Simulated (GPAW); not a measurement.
# K₂S: reflectivity and absorption

K₂S (space group Fm3̄m, No. 225), a = 7.391 Å. GPAW computed the response with LDA, in the random-phase approximation with local fields, on a mesh of 16 × 16 × 16 k-points, with Lorentzian lines of 0.30 eV full width, widened afterwards by a Gaussian of 0.28 eV to dampen the ripples of the k-mesh. The curves follow from the dielectric function.

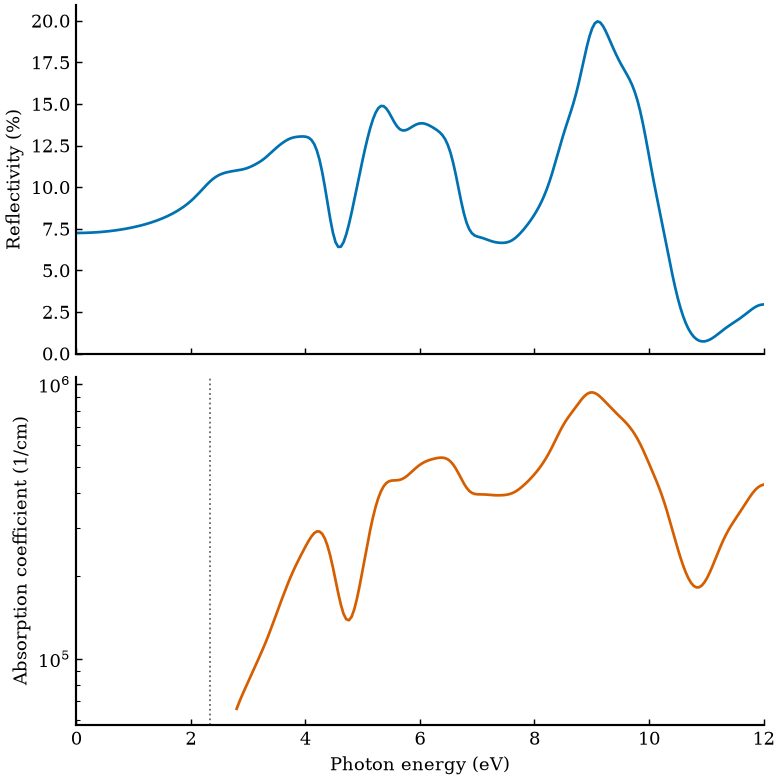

At normal incidence a surface in air reflects 9.2 % of light of 2.0 eV. In the range shown reflectivity peaks at 9.1 eV with 20 %. The dotted line marks the smallest vertical gap on the mesh, 2.33 eV. The absorption curve is drawn from 2.8 eV on, since nearer the gap the width of the lines shapes it. At 3.5 eV the coefficient is 150000 per cm, so the intensity falls to 1/e within 68.1 nm.

Weak waves in the curves can still stem from the k-mesh. Excitons are missing, so measured absorption is stronger near its onset. The smallest gap of all, 2.12 eV on the mesh, is indirect; the weak absorption that sets in there needs phonons and is missing here. LDA as a rule gives too small gaps, so direct absorption probably starts at a higher energy in the real crystal.

Measured cost of this study's runs, whether or not they are used above (GPAW, LDA, K2S, 3 atoms, cutoff 500 eV), all on 1 thread of Arm Neoverse V1, shared host:

| run | k-mesh | local-field cutoff | wall time |
| --- | --- | --- | --- |
| SCF | 5×5×5 | – | 7.6 s |
| states at fixed density | 16×16×16 | – | 11 min |
| dielectric function | 16×16×16 | 50 eV | 85 s |

Each time is that of one step. Some steps read the files of earlier runs, which need not all be listed here.
